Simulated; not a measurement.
## Single-point calculation of CdTe

- system: CdTe (F-43m, 2 atoms in the cell)
- method: DFT, PBE, dispersion d3bj, plane waves, PAW, no spin polarisation

The structure derives from an entry of the Crystallography Open Database. Figures and captions count atoms from 1; the log counts them from 0 in places.

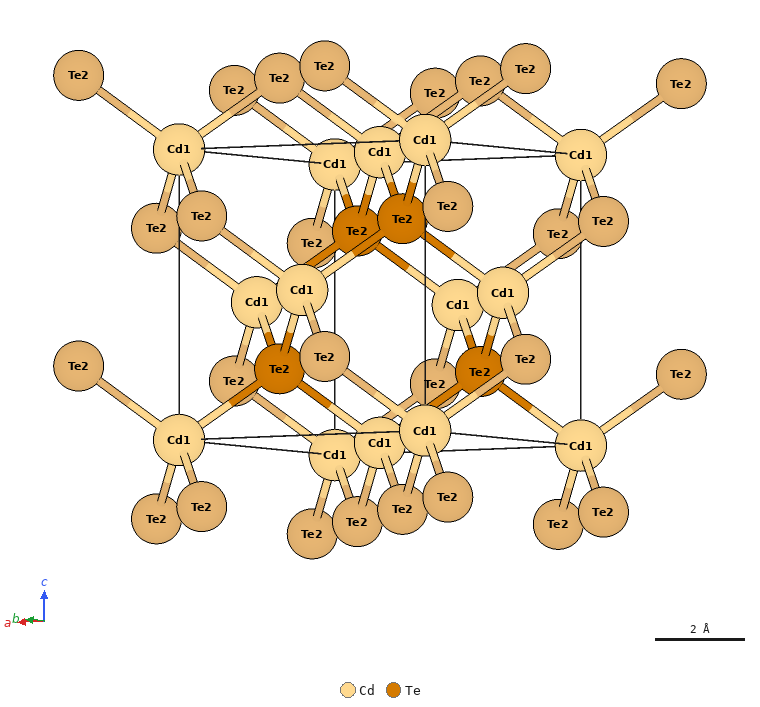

The structure (ball-and-stick view of the cell 4 times as large as that of the calculation, set on its symmetry axes, seen at an oblique angle; neighbours outside the cell are drawn fainter; atoms are numbered from 1 in the order of the input). An atom can appear more than once, as a periodic image. Near neighbours in the periodic cell (some may lie outside the picture): Cd has 4 Te at 2.87 Å; Te has 4 Cd at 2.87 Å.

The input
```yaml
crystal:
  lattice:
    - [0.0, 3.3086866844, 3.3086866844]
    - [3.3086866844, 0.0, 3.3086866844]
    - [3.3086866844, 3.3086866844, 0.0]
  atoms:
    - { symbol: Cd, position: [0.0, 0.0, 0.0] }
    - { symbol: Te, position: [0.75, 0.75, 0.75] }
basis:
  ecutwfc: 420
kpoints:
  mp_grid: { grid: [8, 8, 8] }
hamiltonian:
  xc: pbe
  dispersion: d3bj
scf:
  occupations: { method: gaussian, width: 0.02 }
output:
  forces: true
  eigenvalues: true
  stress: true
```

Hardware: 2 threads of AMD EPYC (Zen 3), 32 GiB of memory available, shared host.

Launched with:
```bash
dft run input.yaml --threads 2 --pin off --max-ram 5120MiB --backend cpu --events-out ev --progress --plain --runs-dir out
```

What the program printed
```
Engine: dft, x86_64-unknown-linux-gnu
Pseudopotentials: kind: paw
Pseudopotential: Cd, paw, valence charge 20, recommended cutoff 420 eV (normal), Cd.paw
Pseudopotential: Te, paw, valence charge 16, recommended cutoff 420 eV (normal), Te.paw
Functional definition: PBE
  parameter kappa = 0.804
  parameter beta = 0.06672455060314922
  exchange = pbe_x(kappa = kappa, mu = beta*pi^2/3)
  correlation = pbe_c(beta = beta)
Crystal: 2 atoms, lattice volume = 72.443 Å³
Basis set: ecut = 420 eV, 1411 PW (Γ), exchange–correlation on 64×64×64 points (8 copies of the dense FFT grid, shifted against one another)
Bands: 22, of which v1, the nominal top of the filled ones, is band 18 counted from 1 (17 counted from 0)
Symmetry: 24 space group operations
Space group: F-43m (ITA 216), of the structure as read, at distance tolerance 4.2e-5 Å
k-points: 29 of 512 (time reversal used)
Non-local potential: Cd, projectors of the file, l = 0: 3, l = 1: 2, l = 2: 2, l = 3: 1
Non-local potential: Te, projectors of the file, l = 0: 2, l = 1: 2, l = 2: 2, l = 3: 2
PAW form: soft (Blöchl's): semilocal exchange-correlation on the pseudo side does not see the compensation charge
PAW one-centre angular grid: Cd, 590 points (default); XC on 64 Gauss nodes
PAW one-centre angular grid: Te, 590 points (default); XC on 64 Gauss nodes
Initial density: superposition of atomic densities (neutral atoms: chi_scale 0, normalization atom), corrected by the library's trained network
Initial wavefunctions: pseudopotential atomic-orbital guess
Functional: x = pbe(κ = 0.804, μ = 0.2195149727645171), c = pbe(β = 0.06672455060314922)
SCF iter   1: F=—  HF=-15235.974860 eV  |F-HF|=—  |Δ(HF+E_count)|=         —  Δρ=1.47e-3  dr2=4.01e-3  ethr=1.77e-3  ⟨swp⟩=6.3  Hψ=3046  notcnv=0
preconditioner: auto → none  [insulator: Δε(μ)=0.561 eV  Ē_g=11.167 eV  σ=0.020 eV  W_gap=1.00  n_scr=14 (ndim 8)  ℏωp=18.5 eV  f_vac=0.207  D(μ)=0.00/eV (n_scr^D=0)  ε∞_Penn≈3.7]
SCF iter   2: F=—  HF=-15235.974021 eV  |F-HF|=—  |Δ(HF+E_count)|=   8.39e-4  Δρ=5.42e-4  dr2=2.20e-4  ethr=1.11e-5  ⟨swp⟩=2.8  Hψ=1288  notcnv=0
SCF iter   3: F=—  HF=-15235.974088 eV  |F-HF|=—  |Δ(HF+E_count)|=   6.66e-5  Δρ=1.96e-4  dr2=2.98e-5  ethr=6.10e-7  ⟨swp⟩=3.0  Hψ=1230  notcnv=0
SCF iter   4: F=—  HF=-15235.974120 eV  |F-HF|=—  |Δ(HF+E_count)|=   3.25e-5  Δρ=8.82e-5  dr2=8.15e-6  ethr=8.28e-8  ⟨swp⟩=2.4  Hψ=1005  notcnv=0
SCF iter   5: F=—  HF=-15235.974136 eV  |F-HF|=—  |Δ(HF+E_count)|=   1.53e-5  Δρ=2.47e-5  dr2=5.35e-7  ethr=2.26e-8  ⟨swp⟩=2.0  Hψ=899  notcnv=0
SCF iter   6: F=-15235.974138 eV  HF=-15235.974138 eV  |F-HF|=4.38e-8  |Δ(HF+E_count)|=   2.19e-6  Δρ=3.21e-6  dr2=9.31e-9  ethr=2.78e-10  ⟨swp⟩=6.9  Hψ=2905  notcnv=0
SCF 1 converged in 6 iterations: F = -15235.974138 eV  dr2 = 9.31e-9
  greatest PAW one-centre occupation: 1.000 electrons in one spin orbital (limit 2), on the Cd atom at site 0 (counted from 0), in its partial waves of l = 0
```

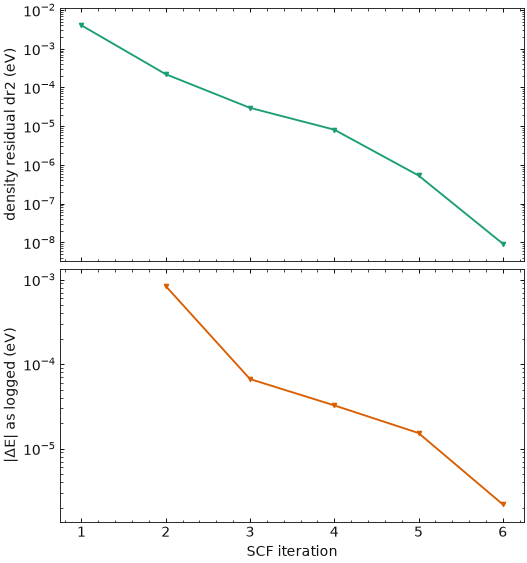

Convergence of the self-consistent field: density residual dr2 and size of the energy change against the SCF iteration. The residual falls at every step.

```
SCF converged after 6 iterations
Free energy (F): -15235.974138 eV
Harris-Foulkes:  -15235.974138 eV  (|F-HF|=4.38e-8)
Internal energy: -15235.974138 eV  (E = F + TS)
E sigma→0 (E₀):  -15235.974138 eV
Fermi energy:    6.900730 eV
--- Per-component energies (eV) ---
  E_band       = -814.981347
  E_kinetic    = 684.560093
  E_local      = -5554.762801  (includes V_loc(G=0)·N_el)
  E_nonlocal   = -276.745328
  E_hartree    = 2788.925122
  E_xc         = -300.464448
  E_vxc        = -324.993720  (∫ρ·V_xc dr)
  E_paw        = -8746.038557  (= ΣΔE_a)
  E_vpaw       = -920.892774  (= ΣTr[D̂ρ^β])
  E_aug_tail   = -0.000158  (compensation charges beyond the density's cutoff)
  E_ewald      = -3830.812615
  E_disp       = -0.635445  (pairwise vdW)
  E_smearing   = -0.000000  (= −TS)
  E_closure    = -0.000000  (closes the sum)
  Σ components = -15235.974138   (vs F -15235.974138, Δ=0.00e0)
--- Forces (eV/Å), atoms counted from 1 ---
  atom   1  Cd    -0.00000000    -0.00000000     0.00000000
  atom   2  Te     0.00000000    -0.00000000    -0.00000000
  max |Σ_I F_I| component: 1.09e-16 eV/Å
--- Stress (GPa, compression-positive) ---
       -1.650036      -0.000000      -0.000000
       -0.000000      -1.650036       0.000000
       -0.000000       0.000000      -1.650036
  P = ⅓ Tr σ = -1.6500 GPa (-16.500 kbar)
--- Band table (eV; the first three rows and the last of 29) ---
  k-point 0: bands = ["-95.3715", "-56.4337", "-56.4337", "-56.4337", "-29.2840", "-29.2840", "-29.2840", "-29.2780", "-29.2780", "-4.2286", "-1.4757", "-1.4757", "-1.4757", "-1.2583", "-1.2583", "6.6071", "6.6071", "6.6071", "7.1936", "11.2604", "11.2604", "11.2604"]
  k-point 1: bands = ["-95.3715", "-56.4337", "-56.4337", "-56.4337", "-29.2840", "-29.2839", "-29.2839", "-29.2780", "-29.2780", "-4.1783", "-1.4665", "-1.4665", "-1.4333", "-1.2589", "-1.2589", "5.4267", "6.4873", "6.4873", "8.0897", "11.2083", "11.4539", "11.4539"]
  k-point 2: bands = ["-95.3715", "-56.4337", "-56.4337", "-56.4337", "-29.2840", "-29.2838", "-29.2838", "-29.2780", "-29.2780", "-4.0567", "-1.4460", "-1.4460", "-1.2958", "-1.2584", "-1.2584", "4.0463", "6.2305", "6.2305", "8.4899", "11.7732", "11.7732", "11.8563"]
  k-point 28: bands = ["-95.3715", "-56.4337", "-56.4337", "-56.4337", "-29.2840", "-29.2839", "-29.2835", "-29.2780", "-29.2778", "-3.7851", "-1.3743", "-1.3669", "-1.2819", "-1.2568", "-0.7725", "2.7172", "4.5272", "4.6662", "10.6421", "11.3102", "12.0970", "12.9491"]
```

Results in brief

| quantity | value |
| --- | --- |
| outcome | converged |
| space group (tolerance 0.01 Å) | F-43m (216) |
| electrons treated | 36 |
| free energy | −15235.9741 eV |
| Fermi energy | 6.901 eV |
| gap on the k-point mesh | 0.59 eV |
| pressure | −1.65 GPa |
| largest force (length of the vector) | under 0.001 eV/Å |
| wall time | 5 s (CPU time 9.2 s) |
| peak memory | 0.42 GiB |

Notes

Settings chosen away from the usual ones: hamiltonian.dispersion set to d3bj.
